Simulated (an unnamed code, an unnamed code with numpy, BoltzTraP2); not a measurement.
# MgO (Periclase): |S| of electrons against n = N_ionised, fitted and tested on a withheld row

The database entry behind the starting cell differs from later determinations by our own check (about 0.1 % long), so it need not match the best structure at ambient conditions.

System: MgO (Periclase), 1 Mg and 1 O in the cell, space group Fm-3m. Cell as run: a = 2.982, b = 2.982, c = 2.982 Å, angles 60.0, 60.0, 60.0°, 2 atoms. From the study “What limits the mobility in MgO (Periclase)”.

Method: DFT PBEsol, scalar-relativistic, plane waves, PAW (unnamed code). Settings shared by all rows: cutoff 420 eV. The relaxation-time mobilities include in-scattering, computed again from the inputs after a first pass without it. The continuum model cannot tell whether a carrier traps itself on a few atoms, as holes do in many halides and oxides. Two models stand side by side: the polaron model dresses the carrier and counts polar modes alone, while the relaxation-time model keeps the bare mass and adds acoustic and impurity scattering, so their mobilities need not agree. Hellwarth's formula also reads low where kT is well under the phonon energy, by about 3kT/2ħω. These are closed-form models on parabolic, isotropic bands, good for trends.

Parabolic valleys; elastic rates added, polar scattering with in-scattering (Rode's ladder).

The table, with one value held back:

```tsv
n = N_ionised (cm⁻³)	|S| of electrons (μV/K)
1.000e15	908
1.000e16	?
1.000e17	517
1.000e18	327
1.000e19	138
1.000e20	41
```

**Question.** What |S| of electrons should the row at n = N_ionised = 1.000e16 cm⁻³ hold? Fit a suitable law to the other rows.

**Law.** For a non-degenerate semiconductor the Seebeck coefficient moves by (k/e) ln 10 = 198 μV/K for each decade of carriers, a straight line in log10 n. Only rows with |S| over 200 μV/K (a picked bound, near the onset of degeneracy) and past any maximum of |S| are used. In symbols, S = c0 + c1 log10 n, with |S| of electrons in μV/K.

**Fit.** Least squares on 3 rows: the means are 16.6667 for log10 n and 584 for the value; the sums about the means are Sxx = 4.66667 and Sxy = -905. So c1 = Sxy/Sxx = -193.93 and c0 = 584 − c1 × 16.6667 = 3816.14.

```tsv
n = N_ionised (cm⁻³)	log10 n	computed	fit	computed − fit
1.000e15	15	908	907.2	0.8
1.000e17	17	517	519.3	-2.3
1.000e18	18	327	325.4	1.6
```

The slope is -194 μV/K a decade, 98 % of the non-degenerate 198.

**Prediction.** At n = N_ionised = 1.000e16 cm⁻³, log10 n = 16, so the law predicts 713.3 μV/K. The computed value is 711 μV/K, 2.3 below the prediction (0.3 % of it). The row lies between fitted rows, so this is an interpolation.

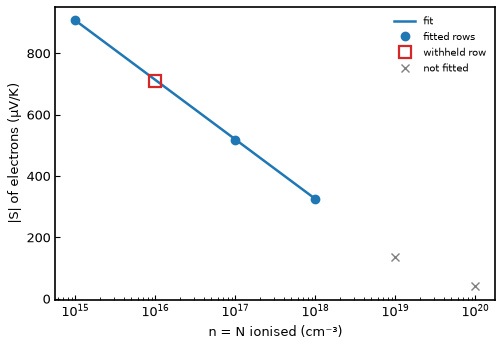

The rows, the fitted law and the withheld row.

Wall times in the study that this comes from, which may hold more runs than are used here (PBEsol, MgO, 2 atoms), all on 4 threads of Arm Neoverse V2, shared host:

| program | run | k-mesh | cutoff | dense mesh | runs | wall time |
| --- | --- | --- | --- | --- | --- | --- |
| unnamed code | SCF | 8×8×8 | 420 eV | – | 1 | 0.75 s |
| unnamed code | SCF | 10×10×10 | 420 eV | – | 1 | 0.38 s |
| unnamed code | SCF, dense-mesh levels and bands, from a saved state | 10×10×10 | 420 eV | 24×24×24 | 1 | 1.3 s |
| unnamed code | SCF and states at listed k-points, from a saved state | 10×10×10 | 420 eV | – | 1 | 0.62 s |
| BoltzTraP2 | BoltzTraP2 interpolation and integration | – | – | 24×24×24 | 1 | 8.5 s |
| unnamed code | SCF and states at listed k-points | 8×8×8 | 420 eV | – | 6 | 0.38 to 0.54 s each |
| unnamed code | DFPT phonons | 10×10×10 | 420 eV | – | 1 | 2.5 s |

[Launcher and loader lines and one remark on files are left out of these logs.]

[Logs are printed without paths, hosts, clocks, repeated set-up lines and the standing remarks that a program may print on its own settings, such as how far it seeks lower states.]

[Hosts, paths, dates, database ids (printed as entryN), source tags and the programs' standing remarks are cut or masked in the printed files.]
